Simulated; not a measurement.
# CH7AlBGeN: one molecule under many settings

Aim: run CH7AlBGeN under a spread of inputs, and see what each costs and gives.

Program: an electronic-structure code, Gaussian basis. Level of theory: the settings change from run to run. These are calculated values, not measurements.

## (1) The geometry

The geometry comes from an earlier relaxation with PBE0-D4 in a triple-zeta def2 set; it is a stationary point, not always the lowest conformer.

12 atoms, charge 0, spin multiplicity 1.

Atoms are counted from 1 here; the program's logs count them from 0.

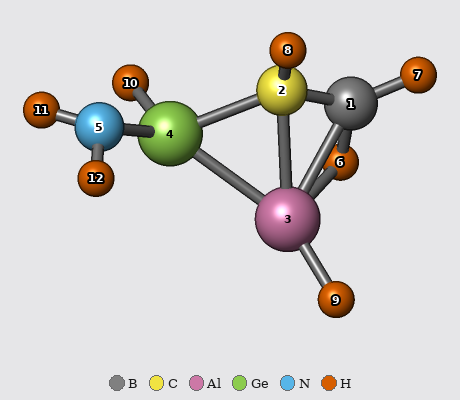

The structure; boron grey, carbon yellow, aluminium pink, germanium green, nitrogen blue, hydrogen orange; atoms are numbered from 1 in the order of the file.

## (2) BHLYP/def2-TZVP

Options: multiplicity 3, density fitting with def2-universal-jkfit, a point charge of -1.00 e beside it, high accuracy.

Input file in.yaml:

```yaml
crystal:
  periodic: [false, false, false]
  atoms:
    - {symbol: B, position_ang: [-1.421975, -0.128848, 1.470032]}
    - {symbol: C, position_ang: [-1.021376, 0.227097, 0.116732]}
    - {symbol: Al, position_ang: [0.224374, -1.382666, 0.799993]}
    - {symbol: Ge, position_ang: [0.908700, 0.600456, -0.269055]}
    - {symbol: N, position_ang: [1.198125, 0.696150, -2.088522]}
    - {symbol: H, position_ang: [-0.463628, -0.549112, 2.236127]}
    - {symbol: H, position_ang: [-2.467319, -0.193435, 2.034776]}
    - {symbol: H, position_ang: [-1.759041, 0.422392, -0.656876]}
    - {symbol: H, position_ang: [0.187683, -2.954386, 0.946610]}
    - {symbol: H, position_ang: [1.349019, 1.951513, 0.314325]}
    - {symbol: H, position_ang: [1.851085, 1.422456, -2.347046]}
    - {symbol: H, position_ang: [1.491452, -0.166717, -2.522895]}
basis:
  gaussian: {orbitals: def2-TZVP, fitting: {mean_field: def2-universal-jkfit}, point_charges: [{charge: -1.00, position_ang: [6.147, -0.259, 0.980]}]}
magnetization: {spin_polarized: true, initial_magnetization: 2}
hamiltonian: {xc: {name: BHLYP}}
accuracy: high
```

Command:

```console
$ dft run in.yaml --threads 4 --pin off --events-out ev --progress --plain --max-ram 10444MiB
```

The program printed:

```text
Functional definition: BHLYP
  name "BHLYP"
  cite "Becke, J. Chem. Phys. 98, 1372 (1993) doi:10.1063/1.464304"
  cite "Becke, Phys. Rev. A 38, 3098 (1988) doi:10.1103/PhysRevA.38.3098"
  cite "Lee, Yang & Parr, Phys. Rev. B 37, 785 (1988) doi:10.1103/PhysRevB.37.785"
  parameter a = 0.5
  exchange = (1 - a)*b88_x + a*exact_x
  correlation = lyp_c
747 factors; integrals over basis functions are off by at most 6.6e-1 eV
mean field evaluation 1: about -66412.1522 eV, gradient 5.5e1 eV
mean field evaluation 2: about -66379.1604 eV, gradient 8.7e1 eV
mean field evaluation 4: about -66427.0260 eV, gradient 9.7e0 eV
mean field evaluation 8: about -66427.5807 eV, gradient 4.9e-1 eV
mean field evaluation 16: about -66427.6237 eV, gradient 5.1e-2 eV
mean field evaluation 32: about -66427.6238 eV, gradient 3.3e-5 eV
mean field -66427.62375735 eV, -2441.1701468221 hartree, gradient 6.8e-8 eV, S^2 2.015324; 6 other end points of the search recorded, 0 dependent functions left out
reference -66427.62379134 eV, -2441.1701480711 hartree; 36, 34 occupied and 184, 186 virtual orbitals, 747 factors
Total energy: -66427.62379134 eV, -2441.1701480711 hartree
```

It took 16 s on 4 threads, shared host; peak memory 0.69 GiB.

⟨S²⟩ 2.015.

## (3) B97M-V/def2-SVP

This run has atoms shaken by 0.03 Å, a grid of angular degree 11, the search for lower states set to off.

Input file in.yaml:

```yaml
crystal:
  periodic: [false, false, false]
  atoms:
    - {symbol: B, position_ang: [-1.401109, -0.147162, 1.451466]}
    - {symbol: C, position_ang: [-1.005918, 0.284235, 0.119177]}
    - {symbol: Al, position_ang: [0.223181, -1.368027, 0.800317]}
    - {symbol: Ge, position_ang: [0.918545, 0.600451, -0.287327]}
    - {symbol: N, position_ang: [1.252769, 0.678243, -2.069362]}
    - {symbol: H, position_ang: [-0.441559, -0.556717, 2.227093]}
    - {symbol: H, position_ang: [-2.502950, -0.190260, 2.012722]}
    - {symbol: H, position_ang: [-1.737302, 0.427715, -0.627400]}
    - {symbol: H, position_ang: [0.179300, -2.946596, 0.964024]}
    - {symbol: H, position_ang: [1.301565, 1.934252, 0.306642]}
    - {symbol: H, position_ang: [1.873914, 1.396573, -2.334318]}
    - {symbol: H, position_ang: [1.478943, -0.245476, -2.550157]}
basis:
  gaussian: {orbitals: def2-SVP, final_grid: {core_spheres: 5, valence_spheres: 4, degree: 11}}
hamiltonian: {xc: {name: B97M-V}}
scf: {lower_state_search: off}
output: {forces: true}
```

The command is unchanged.

The program printed, cut to the lines that bear on the results:

```text
Functional definition: B97M-V
  name "B97M-V"
  cite "Mardirossian & Head-Gordon, J. Chem. Phys. 142, 074111 (2015) doi:10.1063/1.4907719"
  cite "Becke, J. Chem. Phys. 107, 8554 (1997) doi:10.1063/1.475007"
  cite "Vydrov & Van Voorhis, J. Chem. Phys. 133, 244103 (2010) doi:10.1063/1.3521275"
  # Of w^i u^j: cxij and so on, Table III.
[...]
  gx(w, u) = cx00 + cx01*u + cx02*u^2 + (cx10 + cx11*u)*w
  gss(w, u) = css00 + css02*u^2 + css10*w + (css32*w^3 + css42*w^4)*u^2
  gos(w, u) = cos00 + cos01*u + cos03*u^3 + cos10*w + cos32*w^3*u^2
[...]
      + integral(e_c_pw_mod_opposite_spin*gos(b97_w_opposite, b97_u_opposite)) + vv10(b, c)
[...]
1434 factors; their error is unknown
[...]
mean field -66407.99871100 eV, -2440.4489396710 hartree, gradient 5.4e-6 eV, S^2 0.000000; 0 other end points of the search recorded, 0 dependent functions left out
[...]
Atom 4 at     1.252769     0.678243    -2.069362 Å, force    -0.445165    -2.761777    -0.917252 eV/Å
Atom 5 at    -0.441559    -0.556717     2.227093 Å, force    -0.002644     0.062810     0.091093 eV/Å
Atom 6 at    -2.502950    -0.190260     2.012722 Å, force     0.778473    -0.086063    -0.286469 eV/Å
Atom 7 at    -1.737302     0.427715    -0.627400 Å, force    -0.981681     0.369330    -1.074293 eV/Å
Atom 8 at     0.179300    -2.946596     0.964024 Å, force    -0.024496     0.117729    -0.058433 eV/Å
Atom 9 at     1.301565     1.934252     0.306642 Å, force     0.233674     0.382434     0.111017 eV/Å
Atom 10 at     1.873914     1.396573    -2.334318 Å, force     0.830733     0.765963    -0.629850 eV/Å
Atom 11 at     1.478943    -0.245476    -2.550157 Å, force    -0.311236     2.079614     0.935632 eV/Å
Dipole moment:     0.376700    -0.027920    -0.242497 e Å
Checks for a lower state left out: stability, starts, cluster_reference, orbital_swaps, neighbouring_geometries, increment
```

Run time: 1.2 s. Hardware: 4 threads, shared host.

Largest force 2.944 eV/Å, dipole 2.16 D.

## (4) PBE0-DH/pcseg-2

Set apart from the defaults: atoms shaken by 0.15 Å.

Input file in.yaml:

```yaml
crystal:
  periodic: [false, false, false]
  atoms:
    - {symbol: B, position_ang: [-1.169797, 0.024206, 1.608685]}
    - {symbol: C, position_ang: [-1.072618, 0.550594, 0.052429]}
    - {symbol: Al, position_ang: [0.020058, -1.383228, 0.834055]}
    - {symbol: Ge, position_ang: [0.804787, 0.582680, -0.139870]}
    - {symbol: N, position_ang: [1.079674, 0.470641, -2.156894]}
    - {symbol: H, position_ang: [-0.614173, -0.310957, 2.043626]}
    - {symbol: H, position_ang: [-2.603574, -0.140562, 2.064042]}
    - {symbol: H, position_ang: [-1.538272, 0.160474, -0.295102]}
    - {symbol: H, position_ang: [0.135756, -2.985361, 1.059957]}
    - {symbol: H, position_ang: [1.284337, 1.795325, 0.301006]}
    - {symbol: H, position_ang: [2.040027, 1.870561, -2.583502]}
    - {symbol: H, position_ang: [1.299114, -0.056690, -2.522912]}
basis:
  gaussian: {orbitals: pcseg-2}
hamiltonian: {xc: {name: PBE0-DH}}
output: {forces: true}
```

Launched as before.

The program printed, cut to the lines that bear on the results:

```text
Functional definition: PBE0-DH
  name "PBE0-DH"
  cite "Brémond & Adamo, J. Chem. Phys. 135, 024106 (2011) doi:10.1063/1.3604569"
  cite "Perdew, Burke & Ernzerhof, Phys. Rev. Lett. 77, 3865 (1996) doi:10.1103/PhysRevLett.77.3865"
[...]
1572 factors; integrals over basis functions are off by at most 1.0e-3 eV
[...]
mean field -66389.19631155 eV, -2439.7579642360 hartree, gradient 4.0e-6 eV, S^2 0.000000; 0 other end points of the search recorded, 0 dependent functions left out; unrestricted orbitals would lower it
17 core orbitals not correlated: weight in the atoms' cores, before any rotation towards them, 1.000 or more for the frozen orbitals, at most 0.000 for the correlated occupied ones
reference -66389.19634521 eV, -2439.7579654731 hartree; 18, 18 occupied and 230, 230 virtual orbitals, 1572 factors
second order -27.37129543 eV of doubles, -0.00000000 eV of singles
[...]
Atom 2 at     0.020058    -1.383228     0.834055 Å, force     0.935507    -1.092758    -0.468415 eV/Å
Atom 3 at     0.804787     0.582680    -0.139870 Å, force     0.387414    -2.491816    -5.236276 eV/Å
Atom 4 at     1.079674     0.470641    -2.156894 Å, force   -14.823724    42.988374    28.253184 eV/Å
Atom 5 at    -0.614173    -0.310957     2.043626 Å, force    22.739273   -13.105340    18.412222 eV/Å
Atom 6 at    -2.603574    -0.140562     2.064042 Å, force     3.559469     0.297947    -0.801171 eV/Å
Atom 7 at    -1.538272     0.160474    -0.295102 Å, force   -32.985167   -23.896203   -24.830775 eV/Å
Atom 8 at     0.135756    -2.985361     1.059957 Å, force    -0.198348     0.823106     0.001813 eV/Å
Atom 9 at     1.284337     1.795325     0.301006 Å, force     1.532824     3.068701     1.077008 eV/Å
Atom 10 at     2.040027     1.870561    -2.583502 Å, force    -2.466064    -4.184620     1.055303 eV/Å
Atom 11 at     1.299114    -0.056690    -2.522912 Å, force    17.112035   -38.430814   -26.628111 eV/Å
Dipole moment:     0.336440    -0.335729     0.243091 e Å
```

It took 13 s on 4 threads, shared host; peak memory 0.9 GiB.

Largest force 53.535 eV/Å, dipole 2.56 D.

## (5) PBE0/aug-cc-pVTZ

Set apart from the defaults: unrestricted orbitals.

Input file in.yaml:

```yaml
crystal:
  periodic: [false, false, false]
  atoms:
    - {symbol: B, position_ang: [-1.421975, -0.128848, 1.470032]}
    - {symbol: C, position_ang: [-1.021376, 0.227097, 0.116732]}
    - {symbol: Al, position_ang: [0.224374, -1.382666, 0.799993]}
    - {symbol: Ge, position_ang: [0.908700, 0.600456, -0.269055]}
    - {symbol: N, position_ang: [1.198125, 0.696150, -2.088522]}
    - {symbol: H, position_ang: [-0.463628, -0.549112, 2.236127]}
    - {symbol: H, position_ang: [-2.467319, -0.193435, 2.034776]}
    - {symbol: H, position_ang: [-1.759041, 0.422392, -0.656876]}
    - {symbol: H, position_ang: [0.187683, -2.954386, 0.946610]}
    - {symbol: H, position_ang: [1.349019, 1.951513, 0.314325]}
    - {symbol: H, position_ang: [1.851085, 1.422456, -2.347046]}
    - {symbol: H, position_ang: [1.491452, -0.166717, -2.522895]}
basis:
  gaussian: {orbitals: aug-cc-pVTZ}
magnetization: {spin_polarized: true, initial_magnetization: 0}
hamiltonian: {xc: {name: PBE0}}
output: {forces: true}
```

The command is unchanged.

The program printed, cut to the lines that bear on the results:

```text
Functional definition: PBE0
  name "PBE0"
  cite "Adamo & Barone, J. Chem. Phys. 110, 6158 (1999) doi:10.1063/1.478522"
  cite "Perdew, Burke & Ernzerhof, Phys. Rev. Lett. 77, 3865 (1996) doi:10.1103/PhysRevLett.77.3865"
  parent pbe
[...]
1941 factors; their error is unknown
[...]
mean field -66420.23984413 eV, -2440.8987930163 hartree, gradient 1.6e-5 eV, S^2 0.000000; 0 other end points of the search recorded, 0 dependent functions left out
[...]
reference -66420.23990112 eV, -2440.8987951105 hartree; 35, 35 occupied and 373, 373 virtual orbitals, 1941 factors
Total energy: -66420.23990112 eV, -2440.8987951105 hartree
Atom 0 at    -1.421975    -0.128848     1.470032 Å, force    -0.017985     0.001911     0.031885 eV/Å
Atom 1 at    -1.021376     0.227097     0.116732 Å, force    -0.019889     0.027624    -0.019146 eV/Å
Atom 2 at     0.224374    -1.382666     0.799993 Å, force     0.019437    -0.056362    -0.003177 eV/Å
Atom 3 at     0.908700     0.600456    -0.269055 Å, force    -0.002765     0.062286     0.001206 eV/Å
Atom 4 at     1.198125     0.696150    -2.088522 Å, force     0.017161    -0.002123    -0.001956 eV/Å
Atom 5 at    -0.463628    -0.549112     2.236127 Å, force    -0.025097     0.017002    -0.000041 eV/Å
Atom 6 at    -2.467319    -0.193435     2.034776 Å, force     0.017486     0.001475    -0.008623 eV/Å
Atom 7 at    -1.759041     0.422392    -0.656876 Å, force     0.013765    -0.009002     0.017733 eV/Å
Atom 8 at     0.187683    -2.954386     0.946610 Å, force     0.001406    -0.026975     0.007410 eV/Å
Atom 9 at     1.349019     1.951513     0.314325 Å, force    -0.002418    -0.021130    -0.012544 eV/Å
Atom 10 at     1.851085     1.422456    -2.347046 Å, force    -0.004671    -0.021698    -0.008826 eV/Å
Atom 11 at     1.491452    -0.166717    -2.522895 Å, force     0.003569     0.026991    -0.003922 eV/Å
Dipole moment:     0.319462    -0.090617    -0.078401 e Å
```

Wall time 19 s (4 threads, shared host); peak memory 2.4 GiB.

Largest force 0.062 eV/Å, dipole 1.64 D, ⟨S²⟩ 0.000.

## (6) PBE0/aug-cc-pVTZ

Set apart from the defaults: charge -1, multiplicity 2, relativity set to scalar, high accuracy.

Edit in.yaml of step 5 so:

```diff
@@ -17,4 +17,6 @@
   gaussian: {orbitals: aug-cc-pVTZ}
-magnetization: {spin_polarized: true, initial_magnetization: 0}
-hamiltonian: {xc: {name: PBE0}}
+total_charge: -1
+magnetization: {spin_polarized: true, initial_magnetization: 1}
+hamiltonian: {xc: {name: PBE0}, pseudopotentials: {relativity: scalar}}
+accuracy: high
 output: {forces: true}
```

Same command.

The program printed, cut to the lines that bear on the results:

```text
Functional definition: PBE0
  name "PBE0"
  cite "Adamo & Barone, J. Chem. Phys. 110, 6158 (1999) doi:10.1063/1.478522"
  cite "Perdew, Burke & Ernzerhof, Phys. Rev. Lett. 77, 3865 (1996) doi:10.1103/PhysRevLett.77.3865"
  parent pbe
[...]
6048 factors; integrals over basis functions are off by at most 4.1e-9 eV
[...]
mean field -66899.59996149 eV, -2458.5149524071 hartree, gradient 9.3e-8 eV, S^2 0.756687; 10 other end points of the search recorded, 0 dependent functions left out
[...]
reference -66899.59996528 eV, -2458.5149525466 hartree; 36, 35 occupied and 372, 373 virtual orbitals, 6048 factors
Total energy: -66899.59996528 eV, -2458.5149525466 hartree
Relativity: scalar
Atom 0 at    -1.421975    -0.128848     1.470032 Å, force     0.048388     0.181921     0.799667 eV/Å
Atom 1 at    -1.021376     0.227097     0.116732 Å, force     0.749537     0.350449    -0.348468 eV/Å
Atom 2 at     0.224374    -1.382666     0.799993 Å, force     0.376607    -0.197265    -0.683386 eV/Å
Atom 3 at     0.908700     0.600456    -0.269055 Å, force    -0.601921    -0.737453     0.078235 eV/Å
Atom 4 at     1.198125     0.696150    -2.088522 Å, force    -0.076744     0.229332     0.235610 eV/Å
Atom 5 at    -0.463628    -0.549112     2.236127 Å, force    -0.322128     0.510482     0.005009 eV/Å
Atom 6 at    -2.467319    -0.193435     2.034776 Å, force    -0.228330    -0.213718    -0.078328 eV/Å
Atom 7 at    -1.759041     0.422392    -0.656876 Å, force     0.006280    -0.053642     0.020790 eV/Å
Atom 8 at     0.187683    -2.954386     0.946610 Å, force     0.034457    -0.104021     0.033542 eV/Å
Atom 9 at     1.349019     1.951513     0.314325 Å, force    -0.039719     0.034242    -0.142134 eV/Å
Atom 10 at     1.851085     1.422456    -2.347046 Å, force     0.066669     0.041388    -0.045893 eV/Å
Atom 11 at     1.491452    -0.166717    -2.522895 Å, force    -0.013095    -0.041716     0.125356 eV/Å
Dipole moment:     0.215520     0.814736     0.207150 e Å
```

Run time: 2.2 min. Hardware: 4 threads, shared host; peak memory 6.9 GiB.

Largest force 0.955 eV/Å, ⟨S²⟩ 0.757.

(Continued in part 2 of 2.)
